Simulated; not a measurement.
# Charge state −1 of H_i (bond centre, by Cl) in CsGeCl3 (R3m)

Aim: the structure, spin and electronic states of H_i (bond centre, by Cl) in CsGeCl3 (R3m) with charge −1. The model is a cell of 40 host atoms with 1 H put in.

Main program and level: unnamed code; plane-wave PAW DFT, PBEsol; relaxation and single points of a defect supercell at fixed charge in a uniform background.

## (1) Set-up

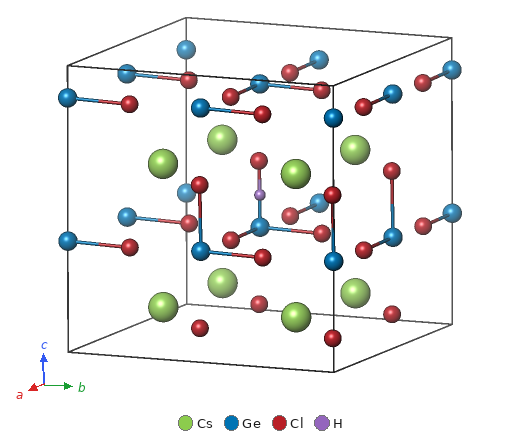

Start, viewed slightly off an axis; caesium green, germanium blue, chlorine red, hydrogen purple. Bonds to atoms that aren't drawn are left out. Some periodic images of atoms are drawn too.

The cell holds 41 atoms: 8 Cs, 8 Ge, 24 Cl and 1 H. Its edges and angles: a = 10.572 Å, b = 10.572 Å, c = 10.572 Å, α = 89.7°, β = 89.7°, γ = 89.7°. It derives from CsGeCl3 (space group R3m). Nearest the centre at fractional (0.253, 0.753, 0.366): H41 at 0.00 Å, Ge12 at 1.19 Å, Cl13 at 1.24 Å, Cl15 at 2.74 Å, Cl14 at 2.74 Å, Cl35 at 3.13 Å, Cl4 at 3.13 Å, Cs11 at 3.93 Å. The cell carries charge −1.

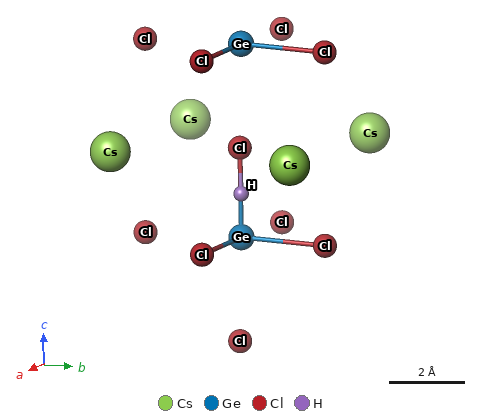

The atoms within 5 Å of the centre. Bonds to atoms that aren't drawn are left out.

As a file:

```xyz
41
Lattice="7.4566 4.3051 6.1350 -7.4566 4.3051 6.1350 0.0000 -8.6102 6.1350" Properties=species:S:1:pos:R:3 pbc="T T T"
Cs    0.0000    0.0000    9.1600
Ge    0.0000    0.0000    4.6722
Cl    0.0000   -2.0391    5.9905
Cl   -1.7659    1.0195    5.9905
Cl    1.7659    1.0195    5.9905
Cs    0.0000   -4.3051   12.2275
Ge    0.0000   -4.3051    7.7397
Cl    0.0000   -6.3442    9.0580
Cl   -1.7659   -3.2856    9.0580
Cl    1.7659   -3.2856    9.0580
Cs   -3.7283    2.1525   12.2275
Ge   -3.7283    2.1525    7.7397
Cl   -3.7283    0.1135    9.0580
Cl   -5.4942    3.1721    9.0580
Cl   -1.9624    3.1721    9.0580
Cs   -3.7283   -2.1525   15.2950
Ge   -3.7283   -2.1525   10.8071
Cl   -3.7283   -4.1916   12.1254
Cl   -5.4942   -1.1330   12.1254
Cl   -1.9624   -1.1330   12.1254
Cs    3.7283    2.1525   12.2275
Ge    3.7283    2.1525    7.7397
Cl    3.7283    0.1135    9.0580
Cl    1.9624    3.1721    9.0580
Cl    5.4942    3.1721    9.0580
Cs    3.7283   -2.1525   15.2950
Ge    3.7283   -2.1525   10.8071
Cl    3.7283   -4.1916   12.1254
Cl    1.9624   -1.1330   12.1254
Cl    5.4942   -1.1330   12.1254
Cs    0.0000    4.3051   15.2950
Ge    0.0000    4.3051   10.8071
Cl    0.0000    2.2660   12.1254
Cl   -1.7659    5.3246   12.1254
Cl    1.7659    5.3246   12.1254
Cs    0.0000    0.0000   18.3625
Ge    0.0000    0.0000   13.8746
Cl    0.0000   -2.0391   15.1929
Cl   -1.7659    1.0195   15.1929
Cl    1.7659    1.0195   15.1929
H    -3.7283    1.1797    8.4182
```

Screening for the image-charge correction: ε∞ = (5.05, 5.05, 4.92), ε0 = (20.45, 20.45, 16.14), computed on the host (DFPT, PBEsol).

The cell's shortest repeat is 10.6 Å.

## (2) Relaxing the atoms, PBEsol

Each atom starts 0.03 Å or so off its site in a random direction: a symmetric start keeps its symmetry, and would miss off-centre moves and Jahn–Teller distortions. Forces are taken at one point at (¼, ¼, ¼). The cell holds 1 electron more than the neutral one, with a uniform background that keeps it neutral on the whole.

Input file qm1.relax/input.yaml:

```yaml
crystal:
  lattice:
    - [3.72831767, 2.15254521, 3.06748204]
    - [-3.72831767, 2.15254521, 3.06748204]
    - [0.0, -4.30509042, 3.06748204]
  atoms:
    - { symbol: Cs, position: [0.99539204, 0.99539204, 0.99539204] }
    - { symbol: Ge, position: [0.50771041, 0.50771041, 0.50771041] }
    - { symbol: Cl, position: [0.4930849, 0.4930849, 0.96672776] }
    - { symbol: Cl, position: [0.4930849, 0.96672776, 0.4930849] }
    - { symbol: Cl, position: [0.96672776, 0.4930849, 0.4930849] }
  supercell: [2, 2, 2]
  defects:
    - { interstitial: { symbol: H, position: [0.253061, 0.753061, 0.366043] } }
total_charge: -1
basis:
  ecutwfc: 420
  xc_grid: 2
hamiltonian:
  xc: pbesol
kpoints:
  mp_grid: { grid: [1, 1, 1], shift: [0.25, 0.25, 0.25] }
scf:
  occupations: { method: fixed }
  max_iter: 60
output:
  forces: true
  charged_corrections:
    epsilon: [5.05, 5.05, 4.92]
    static_epsilon: [20.45, 20.45, 16.14]
relax:
  f_tol: 0.02
  max_steps: 80
  random_displacement: { amplitude: 0.03, seed: 7043 }
checkpoint:
  write: "../qm1.relax.run"
  compress: false
  write_wavefunctions: true
  write_every: 100000
```

Command:

```bash
$ dft run input.yaml --threads 4 --pin off --max-ram 6594MiB --backend cpu --events-out ev --progress --plain --runs-dir out
```

Numbers of over 12 decimals in the logs are rounded to 6 here.

What it wrote:

```text
[... repeated set-up lines and file paths are left out, and long positions are rounded to six places ...]
Engine: dft, aarch64-unknown-linux-gnu
Pseudopotentials: kind: paw
Pseudopotential: Cs, paw, valence charge 9, recommended cutoff 420 eV (normal), Cs.paw
Pseudopotential: Ge, paw, valence charge 14, recommended cutoff 420 eV (normal), Ge.paw
Pseudopotential: Cl, paw, valence charge 7, recommended cutoff 420 eV (normal), Cl.paw
Pseudopotential: H, paw, valence charge 1, recommended cutoff 420 eV (normal), H.paw
Functional definition: PBEsol
  exchange = pbesol_x
  correlation = pbesol_c
Crystal: 41 atoms, lattice volume = 1181.649 Å³
Basis set: ecut = 420 eV, 23073 PW (Γ), exchange–correlation on 144×144×144 points (8 copies of the dense FFT grid, shifted against one another)
Bands: 218, of which v1, the nominal top of the filled ones, is band 177 counted from 1 (176 counted from 0)
Symmetry: 1 space group operations
k-points: 1
Non-local potential: Cs, projectors of the file, l = 0: 3, l = 1: 2, l = 2: 2, l = 3: 2
Non-local potential: Ge, projectors of the file, l = 0: 2, l = 1: 2, l = 2: 3, l = 3: 1
Non-local potential: Cl, projectors of the file, l = 0: 2, l = 1: 2, l = 2: 2
Non-local potential: H, projectors of the file, l = 0: 2, l = 1: 1
PAW form: soft (Blöchl's): semilocal exchange-correlation on the pseudo side does not see the compensation charge
PAW frozen core: Cs, regenerated for the run's functional, and the local potential with it (the file was generated under x = pbe(κ = 0.804, μ = 0.219515), c = pbe(β = 0.066725))
PAW frozen core: Ge, regenerated for the run's functional, and the local potential with it (the file was generated under x = pbe(κ = 0.804, μ = 0.219515), c = pbe(β = 0.066725))
PAW frozen core: Cl, regenerated for the run's functional, and the local potential with it (the file was generated under x = pbe(κ = 0.804, μ = 0.219515), c = pbe(β = 0.066725))
PAW one-centre angular grid: Cs, 194 points (default); XC on 64 Gauss nodes
PAW one-centre angular grid: Ge, 590 points (default); XC on 64 Gauss nodes
PAW one-centre angular grid: Cl, 110 points (default); XC on 64 Gauss nodes
PAW one-centre angular grid: H, 110 points (default); XC on 64 Gauss nodes
Initial density: superposition of atomic densities (neutral atoms scaled as one to the charged cell's electrons: chi_scale 0, normalization atom), corrected by the library's trained network
Initial wavefunctions: pseudopotential atomic-orbital guess
Functional: x = pbesol(κ = 0.804, μ = 0.123457), c = pbesol(β = 0.046)
SCF iter   1: F=—  HF=-104231.016415 eV  |F-HF|=—  |Δ(HF+E_count)|=         —  Δρ=8.29e-3  dr2=1.81e0  ethr=1.77e-3  ⟨swp⟩=5.0  Hψ=673  notcnv=0  defer=37
preconditioner: auto → Resta (q_TF=auto, 2.232 Å⁻¹)  ε∞=3.5  [insulator: Δε(μ)=0.678 eV  Ē_g=10.993 eV  n_scr=250 (ndim 8)  ℏωp=17.3 eV  f_vac=0.037  ε∞_Penn≈3.5]
SCF iter   2: F=—  HF=-104230.559197 eV  |F-HF|=—  |Δ(HF+E_count)|=   4.57e-1  Δρ=3.17e-3  dr2=1.64e-1  ethr=5.11e-4  ⟨swp⟩=3.0  Hψ=422  notcnv=0  defer=37
SCF iter   3: F=—  HF=-104230.519698 eV  |F-HF|=—  |Δ(HF+E_count)|=   3.95e-2  Δρ=1.48e-3  dr2=5.44e-2  ethr=4.63e-5  ⟨swp⟩=2.0  Hψ=341  notcnv=0  defer=39
SCF iter   4: F=—  HF=-104230.515488 eV  |F-HF|=—  |Δ(HF+E_count)|=   4.21e-3  Δρ=1.15e-3  dr2=6.23e-2  ethr=1.54e-5  ⟨swp⟩=3.0  Hψ=336  notcnv=0  defer=39
SCF iter   5: F=—  HF=-104230.511651 eV  |F-HF|=—  |Δ(HF+E_count)|=   3.84e-3  Δρ=2.64e-4  dr2=1.88e-3  ethr=1.54e-5  ⟨swp⟩=2.0  Hψ=193  notcnv=0  defer=39
SCF iter   6: F=—  HF=-104230.512271 eV  |F-HF|=—  |Δ(HF+E_count)|=   6.21e-4  Δρ=1.35e-4  dr2=9.53e-4  ethr=5.31e-7  ⟨swp⟩=2.0  Hψ=395  notcnv=0  defer=38
SCF iter   7: F=—  HF=-104230.512313 eV  |F-HF|=—  |Δ(HF+E_count)|=   4.15e-5  Δρ=4.33e-5  dr2=3.33e-5  ethr=2.69e-7  ⟨swp⟩=2.0  Hψ=188  notcnv=0  defer=38
SCF iter   8: F=-104230.512332 eV  HF=-104230.512332 eV  |F-HF|=5.17e-7  |Δ(HF+E_count)|=   1.89e-5  Δρ=1.26e-5  dr2=4.53e-6  ethr=2.82e-9  ⟨swp⟩=5.0  Hψ=706  notcnv=0
SCF 1 converged in 8 iterations: F = -104230.512332 eV  dr2 = 4.53e-6
  greatest PAW one-centre occupation: 0.999 electrons in one spin orbital (limit 2), on the Ge atom at site 11 (counted from 0), in its partial waves of l = 2
relax step   1: F+E_penalty+E_count = -104230.51233224 eV  Δ(F+E_penalty+E_count) = +0.000e0 eV  max|allowed force component| = 1.628e1 eV/Å  Δτ_max = 0.0000 Å  (8 SCF iters, dr2 threshold 1.00e-5 eV, accepted)
[... the SCF cycles and remarks between the steps are left out from here to the last step ...]
relax step   2: F+E_penalty+E_count = -104234.31193533 eV  Δ(F+E_penalty+E_count) = -3.800e0 eV  max|allowed force component| = 5.579e0 eV/Å  Δτ_max = 0.1945 Å  (6 SCF iters, dr2 threshold 1.00e-4 eV, accepted)
relax step   3: F+E_penalty+E_count = -104235.65921734 eV  Δ(F+E_penalty+E_count) = -1.347e0 eV  max|allowed force component| = 1.729e0 eV/Å  Δτ_max = 0.1946 Å  (5 SCF iters, dr2 threshold 1.00e-4 eV, accepted)
relax step   4: F+E_penalty+E_count = -104235.99399814 eV  Δ(F+E_penalty+E_count) = -3.348e-1 eV  max|allowed force component| = 5.186e-1 eV/Å  Δτ_max = 0.1828 Å  (5 SCF iters, dr2 threshold 1.00e-4 eV, accepted)
relax step   5: F+E_penalty+E_count = -104236.11545510 eV  Δ(F+E_penalty+E_count) = -1.215e-1 eV  max|allowed force component| = 6.541e-1 eV/Å  Δτ_max = 0.1691 Å  (5 SCF iters, dr2 threshold 2.42e-5 eV, accepted)
relax step   6: F+E_penalty+E_count = -104236.25248552 eV  Δ(F+E_penalty+E_count) = -1.370e-1 eV  max|allowed force component| = 3.189e-1 eV/Å  Δτ_max = 0.1951 Å  (5 SCF iters, dr2 threshold 3.85e-5 eV, accepted)
relax step   7: F+E_penalty+E_count = -104236.42054200 eV  Δ(F+E_penalty+E_count) = -1.681e-1 eV  max|allowed force component| = 2.851e-1 eV/Å  Δτ_max = 0.1939 Å  (5 SCF iters, dr2 threshold 2.42e-5 eV, accepted)
relax step   8: F+E_penalty+E_count = -104236.56778341 eV  Δ(F+E_penalty+E_count) = -1.472e-1 eV  max|allowed force component| = 2.657e-1 eV/Å  Δτ_max = 0.1912 Å  (6 SCF iters, dr2 threshold 1.93e-5 eV, accepted)
relax step   9: F+E_penalty+E_count = -104236.68395143 eV  Δ(F+E_penalty+E_count) = -1.162e-1 eV  max|allowed force component| = 1.646e-1 eV/Å  Δτ_max = 0.1990 Å  (5 SCF iters, dr2 threshold 5.65e-5 eV, accepted)
relax step  10: F+E_penalty+E_count = -104236.76907447 eV  Δ(F+E_penalty+E_count) = -8.512e-2 eV  max|allowed force component| = 3.900e-1 eV/Å  Δτ_max = 0.1948 Å  (6 SCF iters, dr2 threshold 1.04e-5 eV, accepted)
[...]
relax step  14: F+E_penalty+E_count = -104237.18228558 eV  Δ(F+E_penalty+E_count) = +9.265e-2 eV  max|allowed force component| = 1.029e0 eV/Å  Δτ_max = 0.1954 Å  (5 SCF iters, dr2 threshold 9.16e-5 eV, rejected (line search))
relax step  15: F+E_penalty+E_count = -104237.34160661 eV  Δ(F+E_penalty+E_count) = -6.667e-2 eV  max|allowed force component| = 1.476e-1 eV/Å  Δτ_max = 0.0977 Å  (8 SCF iters, accepted)
relax step  16: F+E_penalty+E_count = -104237.37374616 eV  Δ(F+E_penalty+E_count) = -3.214e-2 eV  max|allowed force component| = 1.155e-1 eV/Å  Δτ_max = 0.1000 Å  (6 SCF iters, dr2 threshold 2.10e-6 eV, accepted)
relax step  17: F+E_penalty+E_count = -104237.40058975 eV  Δ(F+E_penalty+E_count) = -2.684e-2 eV  max|allowed force component| = 2.018e-1 eV/Å  Δτ_max = 0.1457 Å  (7 SCF iters, dr2 threshold 1.29e-6 eV, accepted)
relax step  18: F+E_penalty+E_count = -104237.41959157 eV  Δ(F+E_penalty+E_count) = -1.900e-2 eV  max|allowed force component| = 1.622e-1 eV/Å  Δτ_max = 0.1555 Å  (5 SCF iters, dr2 threshold 2.49e-5 eV, accepted)
relax step  19: F+E_penalty+E_count = -104237.43896498 eV  Δ(F+E_penalty+E_count) = -1.937e-2 eV  max|allowed force component| = 7.097e-2 eV/Å  Δτ_max = 0.1049 Å  (5 SCF iters, dr2 threshold 1.70e-5 eV, accepted)
relax step  20: F+E_penalty+E_count = -104237.45465419 eV  Δ(F+E_penalty+E_count) = -1.569e-2 eV  max|allowed force component| = 1.473e-1 eV/Å  Δτ_max = 0.1057 Å  (7 SCF iters, dr2 threshold 9.64e-7 eV, accepted)
relax step  21: F+E_penalty+E_count = -104237.45942208 eV  Δ(F+E_penalty+E_count) = -4.768e-3 eV  max|allowed force component| = 1.304e-1 eV/Å  Δτ_max = 0.0697 Å  (5 SCF iters, dr2 threshold 4.15e-6 eV, accepted)
relax step  22: F+E_penalty+E_count = -104237.46423993 eV  Δ(F+E_penalty+E_count) = -4.818e-3 eV  max|allowed force component| = 3.652e-2 eV/Å  Δτ_max = 0.0393 Å  (5 SCF iters, dr2 threshold 1.33e-5 eV, accepted)
relax step  23: F+E_penalty+E_count = -104237.46654729 eV  Δ(F+E_penalty+E_count) = -2.307e-3 eV  max|allowed force component| = 5.278e-2 eV/Å  Δτ_max = 0.0573 Å  (7 SCF iters, accepted)
relax step  24: F+E_penalty+E_count = -104237.46807068 eV  Δ(F+E_penalty+E_count) = -1.523e-3 eV  max|allowed force component| = 3.085e-2 eV/Å  Δτ_max = 0.0199 Å  (6 SCF iters, accepted)
relax step  25: F+E_penalty+E_count = -104237.46933462 eV  Δ(F+E_penalty+E_count) = -1.264e-3 eV  max|allowed force component| = 4.645e-2 eV/Å  Δτ_max = 0.0388 Å  (7 SCF iters, accepted)
relax step  26: F+E_penalty+E_count = -104237.47034329 eV  Δ(F+E_penalty+E_count) = -1.009e-3 eV  max|allowed force component| = 5.002e-2 eV/Å  Δτ_max = 0.0402 Å  (6 SCF iters, dr2 threshold 7.37e-7 eV, accepted)
relax step  27: F+E_penalty+E_count = -104237.47068456 eV  Δ(F+E_penalty+E_count) = -3.413e-4 eV  max|allowed force component| = 3.056e-2 eV/Å  Δτ_max = 0.0184 Å  (4 SCF iters, dr2 threshold 2.50e-6 eV, accepted)
SCF iter   1: F=—  HF=-104237.470382 eV  |F-HF|=—  |Δ(HF+E_count)|=         —  Δρ=1.55e-4  dr2=5.11e-4  ethr=1.18e-6  ⟨swp⟩=4.0  Hψ=414  notcnv=0  defer=39
SCF iter   2: F=—  HF=-104237.470269 eV  |F-HF|=—  |Δ(HF+E_count)|=   1.13e-4  Δρ=7.18e-5  dr2=1.02e-4  ethr=1.44e-7  ⟨swp⟩=3.0  Hψ=363  notcnv=0  defer=37
SCF iter   3: F=—  HF=-104237.470235 eV  |F-HF|=—  |Δ(HF+E_count)|=   3.39e-5  Δρ=1.42e-5  dr2=4.55e-6  ethr=2.87e-8  ⟨swp⟩=2.0  Hψ=288  notcnv=0  defer=32
SCF iter   4: F=—  HF=-104237.470896 eV  |F-HF|=—  |Δ(HF+E_count)|=   6.60e-4  Δρ=4.78e-6  dr2=4.21e-7  ethr=1.28e-9  ⟨swp⟩=2.0  Hψ=363  notcnv=0  defer=32
SCF iter   5: F=-104237.470896 eV  HF=-104237.470896 eV  |F-HF|=2.68e-9  |Δ(HF+E_count)|=   1.04e-7  Δρ=1.90e-6  dr2=4.89e-8  ethr=2.82e-11  ⟨swp⟩=4.0  Hψ=713  notcnv=0
SCF 28 converged in 5 iterations: F = -104237.470896 eV  dr2 = 4.89e-8
relax step  28: F+E_penalty+E_count = -104237.47089576 eV  Δ(F+E_penalty+E_count) = -2.112e-4 eV  max|allowed force component| = 1.466e-2 eV/Å  Δτ_max = 0.0086 Å  (5 SCF iters, accepted)
NSCF: frozen V_eff on 1 k-points
the band table was solved once a step of the walk had ended and its energy, with any forces and stress, was formed, with the checks that follow a solve (1035 applications of the Hamiltonian). They found nothing against the state; [...]
SCF converged after 5 iterations
Free energy (F): -104237.470896 eV
Harris-Foulkes:  -104237.470896 eV  (|F-HF|=2.68e-9)
Internal energy: -104237.470896 eV  (E = F + TS)
E sigma→0 (E₀):  -104237.470896 eV
Fermi energy:    4.316345 eV
--- Per-component energies (eV) ---
  E_band       = -2381.600179
  E_kinetic    = 5896.350113
  E_local      = -31887.967159  (includes V_loc(G=0)·N_el)
  E_nonlocal   = 4264.260815
  E_hartree    = 13161.528994
  E_xc         = -4542.334530
  E_vxc        = -4460.494669  (∫ρ·V_xc dr)
  E_paw        = -71050.733547  (= ΣΔE_a)
  E_vpaw       = -2516.806371  (= ΣTr[D̂ρ^β])
  E_aug_tail   = 0.003534  (compensation charges beyond the density's cutoff)
  E_ewald      = -20088.958256
  E_core_change = 10.379141  (= ΣΔE_core)
  E_smearing   = -0.000000  (= −TS)
  E_closure    = -0.000000  (closes the sum)
  E_deformation_potential = -10.875366  (in the stress; not in F)
  Σ components = -104237.470896   (vs F -104237.470896, Δ=0.00e0)
--- Forces (eV/Å), atoms counted from 1 ---
  atom   1  Cs    -0.00195385    -0.00061420     0.00034321
  atom   2  Ge    -0.00361699    -0.00431610     0.00000056
  [... 1 atom left out ...]
  atom   4  Cl     0.00014912     0.00069887     0.00093741
  [... 6 atoms left out ...]
  atom  11  Cs     0.00065183    -0.00054283    -0.00055151
  atom  12  Ge    -0.00511854    -0.01465852     0.00311403
  atom  13  Cl     0.00139133     0.00332435    -0.00084523
  atom  14  Cl    -0.00023144     0.00079490    -0.00014881
  atom  15  Cl    -0.00077045     0.00067028     0.00056477
  [... 15 atoms left out ...]
  atom  31  Cs     0.00149589     0.00132469    -0.00185674
  [... 3 atoms left out ...]
  atom  35  Cl    -0.00138022     0.00283578    -0.00174210
  [... 5 atoms left out ...]
  atom  41  H      0.00658002     0.01340258     0.00117698
  max |Σ_I F_I| component: 1.54e-5 eV/Å
--- Charged-cell corrections in eV (Makov–Payne, q = -1.000 e, ε = [20.450, 20.450, 16.140]) ---
  F (periodic)     = -104237.470896  (uncorrected; the corrections below are reported, never added to it)
  E_corr1          = +0.102366  (monopole, q²α_M/2ε̄L, of the cell on which ε is isotropic)
  F Makov-Payne    = -104237.368529  (F + E_corr1; no measured alignment; for a localised charge, not one spread in a band: unchecked)
  no potential alignment in this run, which stands beside a crystal: run the host's input off dft write-host-input, and read the two finished runs by dft place-levels (neither reads a slab, a wire or a sheet, whose cell leaves a vacuum)
--- Band table (eV) ---
  k-point 0: bands = ["-20.3406", "-20.3403", "-20.3366", "-20.3330", [... 210 left out ...] "10.1415", "10.1607", "10.2130", "10.2228"]
--- Relaxed structure (28 steps of the walk, 27 accepted, 0 SCFs on fresh bases) ---
  F+E_penalty+E_count = -104237.47089576 eV   max|allowed force component| = 1.466e-2 eV/Å
  atoms:
    - { symbol: Cs, position: [0.510859, 0.485528, 0.490825] }
    - { symbol: Ge, position: [0.249335, 0.244782, 0.256927] }
    [... 1 atom left out ...]
    - { symbol: Cl, position: [0.230177, 0.514773, 0.277470] }
    [... 6 atoms left out ...]
    - { symbol: Cs, position: [0.511507, 1.013413, 0.488531] }
    - { symbol: Ge, position: [0.211296, 0.741208, 0.313988] }
    - { symbol: Cl, position: [0.355744, 0.750918, 0.506938] }
    - { symbol: Cl, position: [0.247429, 1.019391, 0.253326] }
    - { symbol: Cl, position: [0.510452, 0.746205, 0.221922] }
    [... 15 atoms left out ...]
    - { symbol: Cs, position: [0.992039, 0.986083, 0.485042] }
    [... 3 atoms left out ...]
    - { symbol: Cl, position: [0.991951, 0.763154, 0.204632] }
    [... 5 atoms left out ...]
    - { symbol: H, position: [0.111089, 0.722417, 0.431440] }
```

Wall time 4.1 min (4 threads of Arm Neoverse V1, shared host); peak memory 1.7 GiB; 16 min of CPU time.

[end of part 1 of 2]

[Logs are printed without paths, hosts, clocks, repeated set-up lines and the standing remarks that a program may print on its own settings, such as how far it seeks lower states.]

[Hosts, paths, dates, database ids (printed as entryN), source tags and the programs' standing remarks are cut or masked in the printed files.]

[A defect's name tells the site on which it was built; relaxed atoms can leave that site.]

[For some hosts the program warned that the k-mesh of the response run may be too coarse for force constants and the static dielectric constant; such warnings are not shown here.]
